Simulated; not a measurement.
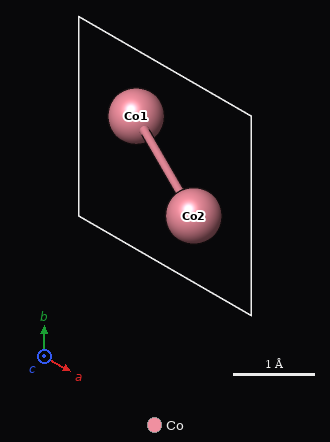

The input geometry (ball-and-stick view of the cell of the calculation, along the c axis; atoms are numbered from 1 in the order of the input). An atom can appear more than once, as a periodic image. Near neighbours in the periodic cell (some may lie outside the picture): Co has 12 Co at 2.48 to 2.51 Å.

## Run report: Co, single-point calculation

- system: Co (2 atoms in the cell)
- method: DFT PBEsol, scalar-relativistic, plane waves, PAW, PAW set soft_1, spin-polarised

The structure derives from an entry of the Crystallography Open Database. Figures and captions count atoms from 1; the log counts them from 0 in places.

Log:
```
Warning: [file] the record states the generating functional pbe (its physics header spells it `PBE`), which answers neither for hamiltonian.xc's functional nor for the pbesol family's — results may be inconsistent (PPs are generated against a specific XC)
Engine: dft, x86_64-unknown-linux-gnu
Pseudopotentials: kind: paw
Pseudopotential: Co, paw, valence charge 17, recommended cutoff 420 eV (normal), [file]
Functional definition: PBEsol
  exchange = pbesol_x
  correlation = pbesol_c
Crystal: 2 atoms, lattice volume = 21.979 Å³
Basis set: ecut = 520 eV, 585 PW (Γ), exchange–correlation on 40×40×64 points (8 copies of the dense FFT grid, shifted against one another)
Bands: 23, of which v1, the nominal top of the filled ones, is band 17 counted from 1 (16 counted from 0)
Symmetry: 24 space group operations
Space group: P63/mmc (ITA 194), of the structure as read, at distance tolerance 2.8e-5 Å
Magnetic group: BNS 194.263 (UNI 1493), of the structure as read, at distance tolerance 2.8e-5 Å
k-points: 336 of 5292
Non-local potential: Co, projectors of the file, l = 0: 3, l = 1: 2, l = 2: 3, l = 3: 1
PAW form: soft (Blöchl's): semilocal exchange-correlation on the pseudo side does not see the compensation charge
PAW frozen core: Co, regenerated for the run's functional, and the local potential with it (the file was generated under x = pbe(κ = 0.804, μ = 0.2195149727645171), c = pbe(β = 0.06672455060314922))
PAW one-centre angular grid: Co, 590 points (default); XC on 64 Gauss nodes
Initial density: superposition of atomic densities (chi_scale 0.1, normalization cell)
Starting moments: Σ|m| = 3.58 μB on 2 of 2 sites
Initial wavefunctions: pseudopotential atomic-orbital guess
Functional: x = pbesol(κ = 0.804, μ = 0.12345679012345678), c = pbesol(β = 0.046)
SCF iter   1: F=—  HF=-10185.583479 eV  |F-HF|=—  |Δ(HF+E_count)|=         —  Δρ=9.21e-2 (↑2.95e-2 ↓9.21e-2)  dr2=2.17e0  dr2_m=2.11e-1  M=3.440 μB ∫|m|=3.572 μB  β_m=0.30  ethr=3.10e-3  ⟨swp⟩=5.4  Hψ=59131  notcnv=0
Mixer restart at iter 1: flushing history
preconditioner: auto → none  [metal: Δε(μ)=0.001 eV  Ē_g=9.030 eV  σ=0.150 eV  W_gap=0.01  n_scr=8 (ndim 8)  ℏωp=33.6 eV  f_vac=0.000  D(μ)=1.84/eV (n_scr^D=22)  sad-step TF]
SCF iter   2: F=—  HF=-10184.634513 eV  |F-HF|=—  |Δ(HF+E_count)|=   9.49e-1  Δρ=3.58e-2 (↑3.10e-2 ↓3.58e-2)  dr2=8.71e-2  dr2_m=1.94e-1  M=3.479 μB ∫|m|=3.655 μB  β_m=0.34  ethr=3.10e-3  ⟨swp⟩=3.0  Hψ=30111  notcnv=0  defer=816
SCF iter   3: F=—  HF=-10185.127315 eV  |F-HF|=—  |Δ(HF+E_count)|=   4.93e-1  Δρ=3.09e-2 (↑3.09e-2 ↓1.00e-2)  dr2=5.07e-2  dr2_m=6.79e-2  M=3.425 μB ∫|m|=3.639 μB  β_m=0.63  ethr=2.56e-4  ⟨swp⟩=2.0  Hψ=20124  notcnv=0  defer=816
SCF iter   4: F=—  HF=-10185.753115 eV  |F-HF|=—  |Δ(HF+E_count)|=   6.26e-1  Δρ=2.54e-2 (↑2.54e-2 ↓1.18e-2)  dr2=1.47e-1  dr2_m=1.02e-2  M=3.334 μB ∫|m|=3.589 μB  β_m=0.81  ethr=1.49e-4  ⟨swp⟩=2.0  Hψ=24037  notcnv=0  defer=815
SCF iter   5: F=—  HF=-10185.936494 eV  |F-HF|=—  |Δ(HF+E_count)|=   1.83e-1  Δρ=7.66e-3 (↑7.66e-3 ↓1.77e-3)  dr2=1.03e-2  dr2_m=1.80e-3  M=3.265 μB ∫|m|=3.548 μB  β_m=0.91  ethr=1.49e-4  ⟨swp⟩=2.1  Hψ=27756  notcnv=0  defer=806
SCF iter   6: F=—  HF=-10185.947537 eV  |F-HF|=—  |Δ(HF+E_count)|=   1.10e-2  Δρ=1.70e-3 (↑4.04e-4 ↓1.70e-3)  dr2=2.60e-4  dr2_m=2.16e-4  M=3.245 μB ∫|m|=3.539 μB  β_m=0.95  ethr=3.02e-5  ⟨swp⟩=2.1  Hψ=29134  notcnv=0  defer=685
SCF iter   7: F=—  HF=-10185.947455 eV  |F-HF|=—  |Δ(HF+E_count)|=   8.23e-5  Δρ=3.19e-4 (↑5.21e-5 ↓3.19e-4)  dr2=1.86e-5  dr2_m=3.89e-6  M=3.245 μB ∫|m|=3.542 μB  β_m=0.91  ethr=7.64e-7  ⟨swp⟩=1.6  Hψ=18524  notcnv=0  defer=667
SCF iter   8: F=—  HF=-10185.947450 eV  |F-HF|=—  |Δ(HF+E_count)|=   4.91e-6  Δρ=5.05e-5 (↑2.99e-5 ↓5.05e-5)  dr2=8.68e-7  dr2_m=2.24e-8  M=3.245 μB ∫|m|=3.542 μB  β_m=0.88  ethr=5.47e-8  ⟨swp⟩=1.8  Hψ=18545  notcnv=0  defer=666
SCF iter   9: F=—  HF=-10185.947450 eV  |F-HF|=—  |Δ(HF+E_count)|=   9.18e-8  Δρ=8.46e-6 (↑4.97e-6 ↓8.46e-6)  dr2=2.42e-8  dr2_m=6.63e-10  M=3.245 μB ∫|m|=3.542 μB  β_m=0.94  ethr=2.55e-9  ⟨swp⟩=2.2  Hψ=23312  notcnv=0  defer=666
SCF iter  10: F=-10185.947450 eV  HF=-10185.947450 eV  |F-HF|=2.42e-9  |Δ(HF+E_count)|=   5.43e-9  Δρ=3.37e-6 (↑1.69e-6 ↓3.37e-6)  dr2=3.48e-9  dr2_m=1.62e-10  M=3.245 μB ∫|m|=3.542 μB  ethr=7.11e-11  ⟨swp⟩=8.2  Hψ=94183  notcnv=0
SCF 1 converged in 10 iterations: F = -10185.947450 eV  dr2 = 3.48e-9
  greatest PAW one-centre occupation: 1.001 electrons in one spin orbital (limit 2), on the Co atom at site 1 (counted from 0), in its partial waves of l = 1
```

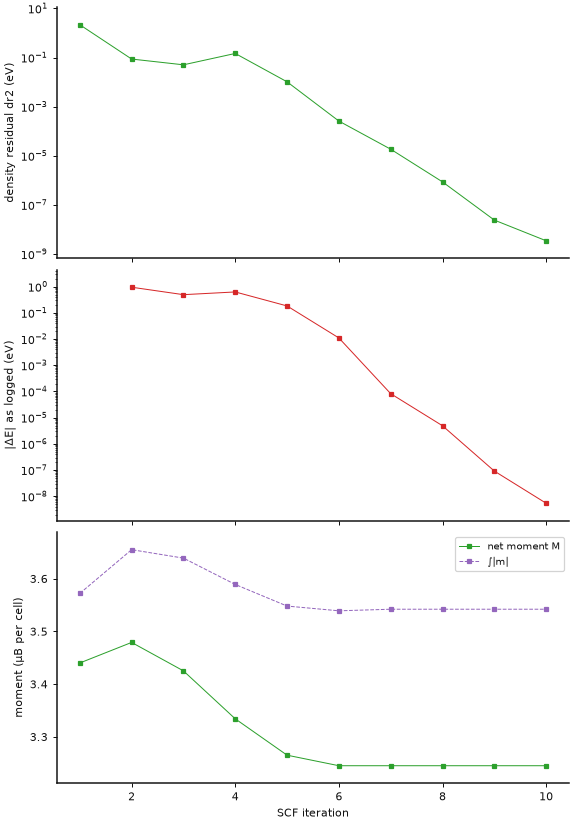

Convergence of the self-consistent field: density residual dr2, size of the energy change and magnetic moment against the SCF iteration. The residual comes down, with one marked jump up, by a factor of about 3, at step 4. The net moment goes from 3.4 to 3.2 μB per cell.

```
SCF converged after 10 iterations
Magnetization: 3.2448 μB (18.6224 up, 15.3776 down)
Absolute magnetization: 3.5455 μB (∫|ρ↑−ρ↓|, with the PAW one-centre terms)
Spin contamination: 0.0517 ħ² per cell (⟨S²⟩ above its minimum at these occupations)
Per-site moments (μB) at R_I (Å): [(1.6913990104680259, 1.0230412499938588), (1.691399010468026, 1.0230412499938588)]
Free energy (F): -10185.947450 eV
Harris-Foulkes:  -10185.947450 eV  (|F-HF|=2.42e-9)
Internal energy: -10185.925674 eV  (E = F + TS)
E sigma→0 (E₀):  -10185.936562 eV
Entropy (-TS):   -0.021776 eV (-10.888 meV/atom)
Fermi energy:    18.244075 eV
--- Per-component energies (eV) ---
  E_band       = -499.980259
  E_kinetic    = 583.017799
  E_local      = -5336.950058  (includes V_loc(G=0)·N_el)
  E_nonlocal   = 871.086053
  E_hartree    = 2361.870598
  E_xc         = -183.294994
  E_vxc        = -236.763892  (∫ρ·V_xc dr)
  E_paw        = -3076.171983  (= ΣΔE_a)
  E_vpaw       = -1104.116995  (= ΣTr[D̂ρ^β])
  E_aug_tail   = -0.000147  (compensation charges beyond the density's cutoff)
  E_ewald      = -5405.859781
  E_core_change = 0.376839  (= ΣΔE_core)
  E_smearing   = -0.021776  (= −TS)
  E_closure    = 0.000000  (closes the sum)
  Σ components = -10185.947450   (vs F -10185.947450, Δ=0.00e0)
--- Forces (eV/Å), atoms counted from 1 ---
  atom   1  Co    -0.00000000     0.00000000     0.00000000
  atom   2  Co     0.00000000    -0.00000000    -0.00000000
  max |Σ_I F_I| component: 4.63e-18 eV/Å
--- Stress (GPa, compression-positive) ---
       -9.598599       0.000000      -0.000000
        0.000000      -9.598599      -0.000000
       -0.000000      -0.000000     -17.359664
  P = ⅓ Tr σ = -12.1856 GPa (-121.856 kbar)
--- Band table (eV; the first three rows and the last of 672) ---
  k-point 0 ↑: bands = ["-77.5213", "-77.4729", "-41.0530", "-40.7642", "-40.7642", "-40.7587", "-40.7249", "-40.7249", "9.2286", "13.0491", "15.4919", "15.6697", "15.6697", "15.9495", "15.9495", "16.3947", "16.3947", "17.3866", "17.3866", "17.7065", "23.9914", "40.1918", "42.3839"]
  k-point 1 ↑: bands = ["-77.5205", "-77.4738", "-41.0481", "-40.7637", "-40.7635", "-40.7635", "-40.7255", "-40.7255", "9.2954", "13.0292", "15.4757", "15.6552", "15.6552", "15.9334", "15.9334", "16.4315", "16.4315", "17.3820", "17.3820", "17.4381", "24.3984", "40.1543", "41.7352"]
  k-point 2 ↑: bands = ["-77.5181", "-77.4762", "-41.0335", "-40.7786", "-40.7616", "-40.7616", "-40.7275", "-40.7275", "9.4941", "12.9550", "15.4296", "15.6235", "15.6235", "15.8888", "15.8888", "16.5288", "16.5288", "16.8158", "17.3657", "17.3657", "25.4492", "39.7338", "40.6127"]
  k-point 335 ↓: bands = ["-75.4007", "-75.4007", "-38.9930", "-38.9930", "-38.9367", "-38.9367", "-38.7947", "-38.7947", "15.6874", "15.6874", "15.7561", "15.7561", "16.4934", "16.4934", "18.0262", "18.0262", "19.3247", "19.3247", "24.6044", "24.6044", "26.2277", "26.2277", "28.3125"]
--- Löwdin populations: 2 sites ---
  site symbol       q [e]    m [muB]
     0     Co     16.7754     1.6851
     1     Co     16.7754     1.6851
  spilling = 0.013210 (of n_electrons = 34.000000)
```

File populations.tsv:
```
# site	symbol	l	j	q_up	q_dn
# orbitals = lowdin
# n_electrons = 34.000000
# spilling = 0.013210
0	Co	0_3S	-	0.998999	0.999105
0	Co	0_4S	-	0.463591	0.500033
0	Co	1_3P	-	2.998532	2.998464
0	Co	2_3D	-	4.769152	3.047548
1	Co	0_3S	-	0.998999	0.999105
1	Co	0_4S	-	0.463591	0.500033
1	Co	1_3P	-	2.998532	2.998464
1	Co	2_3D	-	4.769152	3.047548
```

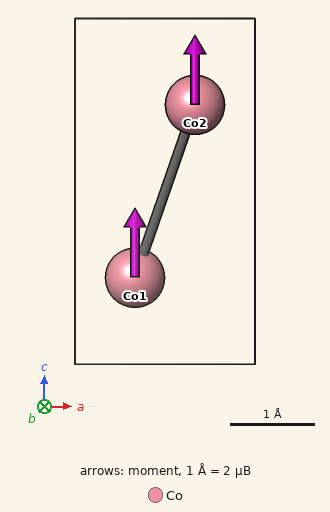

Magnetic moments of the sites as pink arrows (ball-and-stick view of the cell of the calculation, along the b axis; atoms are numbered from 1 in the order of the input); small moments hardly show. The run is collinear, so the axis drawn is arbitrary. Site moments: Co1, Co2 (1.69 μB). They are counted near the atoms and needn't add up to the moment of the cell.

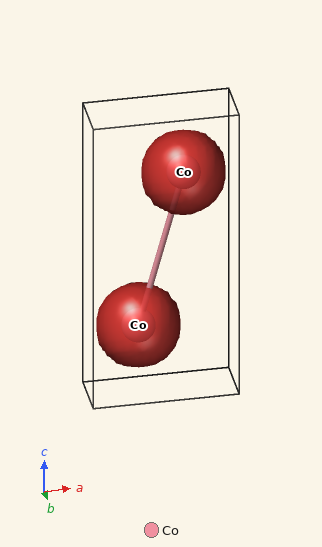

Isosurface of the magnetisation density (up minus down) at +0.4 e/Å³ (red), seen at an oblique angle. Sticks mark near contacts. The outline is the cell set on symmetry axes. The cell of the calculation (2 atoms) carries 3.2 μB net. The fields are those of the smooth PAW valence density.

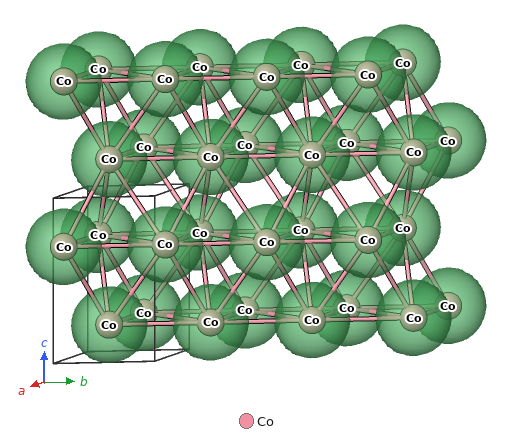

Isosurface of the valence electron density at 0.6 e/Å³ (green), seen slightly off an axis. Sticks mark near contacts. The outline is the cell set on symmetry axes. At this value the density breaks into separate islands; it holds about 85 % of the electrons treated as valence (semicore included). It is pinched off along the Co–Co (2.48 Å) contacts. On the grid the lowest density along these lines, outside the cores, is 0.35 e/Å³ (Co–Co, 2.48 Å).

This output came from the following input.

The input:
```yaml
crystal:
  lattice:
    - [2.4801, 0.0, 0.0]
    - [-1.24005, 2.1478296039, 0.0]
    - [0.0, 0.0, 4.126]
  atoms:
    - { symbol: Co, position: [0.3333333333, 0.6666666667, 0.25], spin: 1.79 }
    - { symbol: Co, position: [0.6666666667, 0.3333333333, 0.75], spin: 1.79 }
basis:
  ecutwfc: 520.0
kpoints:
  mp_grid: { grid: [21, 21, 12] }
hamiltonian:
  xc: pbesol
  pseudopotentials: { kind: paw, paw: { folder: soft_1 } }
scf:
  occupations: { method: gaussian, width: 0.15 }
output:
  forces: true
  stress: true
  eigenvalues: true
  populations: true
  write_density: true
  write_potential: true
  elf: true
  volumetric_format: npy
magnetization:
  spin_polarized: true
```

Launch command:
```bash
dft run input.yaml --threads 2 --pin off --max-ram 4096MiB --backend cpu --events-out ev --progress --plain --runs-dir out
```

Key numbers:

```tsv
quantity	value
outcome	converged
space group (tolerance 0.01 Å)	P6₃/mmc (194)
electrons treated	34
free energy	−10185.9475 eV
Fermi energy	18.244 eV
gap on the k-point mesh	none (metallic)
net moment of the cell	3.24 μB
integrated absolute moment	3.55 μB
pressure	−12.19 GPa
largest force (length of the vector)	under 0.001 eV/Å
hardware	2 threads of Intel Xeon (Granite Rapids), 32 GiB of memory available, shared host
wall time	10 s (CPU time 19 s)
peak memory	0.64 GiB
```

Remarks:

The electronic state found may not be the lowest one. The program warns: the PAW datasets were made with another functional.
